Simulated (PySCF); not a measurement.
## Run report: Si₂NH₆, single-point calculation

System: Si₂NH₆, multiplicity 4.
Method: RPA (PBE)/cc-pVDZ, UKS (PySCF 2.14.0).

The geometry is that of the parent species in another charge or spin state. The geometry comes from this level: PBE0-D4/def2-TZVP.

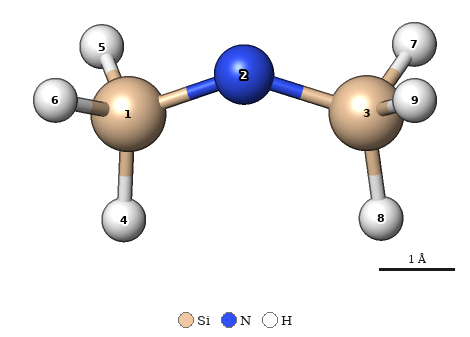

Fig. 1: The structure as given in the input (ball-and-stick view, seen at a tilt; atoms are numbered from 1 in the order of the input). Bond lengths as drawn: H–Si 1.49 Å and N–Si 1.72 Å.

Input file (input.py)
```python
from pyscf import gto, dft
from pyscf.gw.urpa import URPA

mol = gto.Mole()
mol.atom = '''
Si    -1.462648     2.068305    -1.670518
N      0.424055     0.902911     0.706758
Si     1.446018    -1.994039     1.771240
H     -3.145260     0.178201    -2.906777
H      0.308592     3.112568    -3.593692
H     -3.038491     4.143602    -0.622665
H      4.133776    -2.194161     0.958091
H      0.022299    -4.212766     0.780268
H      1.311848    -2.004810     4.576917
'''
mol.charge = 0
mol.unit = 'bohr'
mol.spin = 3
mol.verbose = 4
mol.max_memory = 1860
mol.basis = 'cc-pvdz'
mol.build()

myscf = dft.UKS(mol, xc='pbe')
myscf.conv_tol = 1e-06
myscf.grids.level = 4
myscf.kernel()

rpa = URPA(myscf, frozen=11)
rpa.kernel()
e_exx = myscf.to_hf().energy_tot(myscf.make_rdm1())
energy = e_exx + rpa.e_corr
print('E = %.10f Eh' % energy)
```

Run on 1 thread of Arm Neoverse V1, 24 GiB of memory available, shared host.

Launched with:
```bash
OMP_NUM_THREADS=1 python input.py
```

Output
```
PySCF version 2.14.0

[INPUT] num. atoms = 9
[INPUT] num. electrons = 41
[INPUT] charge = 0
[INPUT] spin (= nelec alpha-beta = 2S) = 3
[INPUT] symmetry False subgroup None
[INPUT] Mole.unit = bohr
[INPUT] Symbol           X                Y                Z      unit          X                Y                Z       unit  Magmom
[INPUT]  1 Si    -0.773999989198   1.094499871232  -0.884000056032 AA   -1.462648000000   2.068305000000  -1.670518000000 Bohr   0.0
[INPUT]  2 N      0.224400242177   0.477799924689   0.374000227235 AA    0.424055000000   0.902911000000   0.706758000000 Bohr   0.0
[INPUT]  3 Si     0.765199772180  -1.055199996486   0.937299843070 AA    1.446018000000  -1.994039000000   1.771240000000 Bohr   0.0
[INPUT]  4 H     -1.664399914418   0.094299908163  -1.538200145626 AA   -3.145260000000   0.178201000000  -2.906777000000 Bohr   0.0
[INPUT]  5 H      0.163299853872   1.647100053039  -1.901699909466 AA    0.308592000000   3.112568000000  -3.593692000000 Bohr   0.0
[INPUT]  6 H     -1.607900192786   2.192699749523  -0.329500128038 AA   -3.038491000000   4.143602000000  -0.622665000000 Bohr   0.0
[INPUT]  7 H      2.187500054248  -1.161099998289   0.506999923188 AA    4.133776000000  -2.194161000000   0.958091000000 Bohr   0.0
[INPUT]  8 H      0.011800122626  -2.229299762139   0.412900044010 AA    0.022299000000  -4.212766000000   0.780268000000 Bohr   0.0
[INPUT]  9 H      0.694200065791  -1.060899764225   2.422000172672 AA    1.311848000000  -2.004810000000   4.576917000000 Bohr   0.0

nuclear repulsion = 144.578133399535
number of shells = 33
number of NR pGTOs = 150
number of NR cGTOs = 80
basis = cc-pvdz
ecp = {}

******** <class 'pyscf.dft.uks.UKS'> ********
method = UKS
initial guess = minao
damping factor = 0
level_shift factor = 0
DIIS = <class 'pyscf.scf.diis.CDIIS'>
diis_start_cycle = 1
diis_space = 8
diis_damp = 0
SCF conv_tol = 1e-06
SCF conv_tol_grad = None
SCF max_cycles = 50
direct_scf = True
direct_scf_tol = 1e-13
number electrons alpha = 22  beta = 19
XC library pyscf.dft.libxc version 7.0.0
    S. Lehtola, C. Steigemann, M. J.T. Oliveira, and M. A.L. Marques.,  SoftwareX 7, 1–5 (2018)
XC functionals = pbe
    J. P. Perdew, K. Burke, and M. Ernzerhof.,  Phys. Rev. Lett. 77, 3865 (1996)
    J. P. Perdew, K. Burke, and M. Ernzerhof.,  Phys. Rev. Lett. 78, 1396 (1997)
    J. P. Perdew, K. Burke, and M. Ernzerhof.,  Phys. Rev. Lett. 77, 3865 (1996)
    J. P. Perdew, K. Burke, and M. Ernzerhof.,  Phys. Rev. Lett. 78, 1396 (1997)
radial grids:
    Treutler-Ahlrichs [JCP 102, 346 (1995); DOI:10.1063/1.469408] (M4) radial grids

becke partition: Becke, JCP 88, 2547 (1988); DOI:10.1063/1.454033
pruning grids: <function nwchem_prune>
grids dens level: 4
symmetrized grids: False
atomic radii adjust function: <function treutler_atomic_radii_adjust>
small_rho_cutoff = 0
Set gradient conv threshold to 0.001
tot grids = 179960
init E= -636.819520675027
  alpha nocc = 22  HOMO = -0.0449090733784163  LUMO = -0.00403571521234314
  beta  nocc = 19  HOMO = -0.344388303759544  LUMO = -0.296023193831593

WARN: HOMO -0.0449090733784163 >= LUMO -0.296023193831593

cycle= 1 E= -636.685455541765  delta_E= 0.134  |g|= 0.103  |ddm|= 2.41
  alpha nocc = 22  HOMO = -0.0376100748882511  LUMO = 0.028929713845574
  beta  nocc = 19  HOMO = -0.29987566480187  LUMO = -0.232775232374584

WARN: HOMO -0.0376100748882511 >= LUMO -0.232775232374584

cycle= 2 E= -636.687554737303  delta_E= -0.0021  |g|= 0.118  |ddm|= 0.268
  alpha nocc = 22  HOMO = -0.0444484593455443  LUMO = 0.0247528724878707
  beta  nocc = 19  HOMO = -0.303909096750107  LUMO = -0.252440880724618

WARN: HOMO -0.0444484593455443 >= LUMO -0.252440880724618

cycle= 3 E= -636.686384298683  delta_E= 0.00117  |g|= 0.114  |ddm|= 0.321
  alpha nocc = 22  HOMO = -0.0427775808883788  LUMO = 0.0254335519102273
  beta  nocc = 19  HOMO = -0.30622061690628  LUMO = -0.23973439114652

WARN: HOMO -0.0427775808883788 >= LUMO -0.23973439114652

cycle= 4 E= -636.694045615606  delta_E= -0.00766  |g|= 0.0366  |ddm|= 0.26
  alpha nocc = 22  HOMO = -0.0451599282537218  LUMO = 0.0230840654633813
  beta  nocc = 19  HOMO = -0.307805951101665  LUMO = -0.243485777988889

WARN: HOMO -0.0451599282537218 >= LUMO -0.243485777988889

cycle= 5 E= -636.694968272728  delta_E= -0.000923  |g|= 0.0073  |ddm|= 0.121
  alpha nocc = 22  HOMO = -0.0446516132134667  LUMO = 0.023556321168456
  beta  nocc = 19  HOMO = -0.306973772135284  LUMO = -0.242817296452447

WARN: HOMO -0.0446516132134667 >= LUMO -0.242817296452447

cycle= 6 E= -636.695002772794  delta_E= -3.45e-05  |g|= 0.00253  |ddm|= 0.0186
  alpha nocc = 22  HOMO = -0.0445823201600404  LUMO = 0.0236528050201814
  beta  nocc = 19  HOMO = -0.30696771857657  LUMO = -0.242527340432706

WARN: HOMO -0.0445823201600404 >= LUMO -0.242527340432706

cycle= 7 E= -636.695007908776  delta_E= -5.14e-06  |g|= 0.000467  |ddm|= 0.00717
  alpha nocc = 22  HOMO = -0.044599181021852  LUMO = 0.0236326615888189
  beta  nocc = 19  HOMO = -0.306989581443027  LUMO = -0.242529156609768

WARN: HOMO -0.044599181021852 >= LUMO -0.242529156609768

cycle= 8 E= -636.695007634017  delta_E= 2.75e-07  |g|= 0.000623  |ddm|= 0.00547
  alpha nocc = 22  HOMO = -0.0445923575121263  LUMO = 0.0236354713418305
  beta  nocc = 19  HOMO = -0.306989360669006  LUMO = -0.242519614800298

WARN: HOMO -0.0445923575121263 >= LUMO -0.242519614800298

Extra cycle  E= -636.694999990657  delta_E= 7.64e-06  |g|= 0.00241  |ddm|= 0.0165
converged SCF energy = -636.694999990657  <S^2> = 3.7563431  2S+1 = 4.0031703

******** <class 'pyscf.gw.urpa.URPA'> ********
nocc = (np.int64(11), np.int64(8)), nmo = (69, 69)
frozen orbitals 11
mem_avail = 1679.30  mem_blk = 0.05  auxlen = 292

******** <class 'pyscf.df.df.DF'> ********
auxbasis = auxmol.basis = {'H': 'cc-pvdz-ri', 'Si': 'cc-pvdz-ri', 'N': 'cc-pvdz-ri'}
Lowest orbital energy difference: ( 4.8250e-02,  6.4470e-02)
E(URPA) = -636.167557354648  E_corr = -0.693135059662463  E_hf = -635.474422294985
E = -636.1679218477 Eh
```

Summary

```tsv
quantity	value
outcome	converged
total energy	−636.167922 hartree
SCF energy	−636.695000 hartree
correlation energy	−0.693135 hartree
basis functions	80
⟨S²⟩	3.756
wall time	17 s
peak memory	0.41 GiB
```

Remarks

The record of the run, not the program, notes: logged alpha LUMO and gap are faulty.
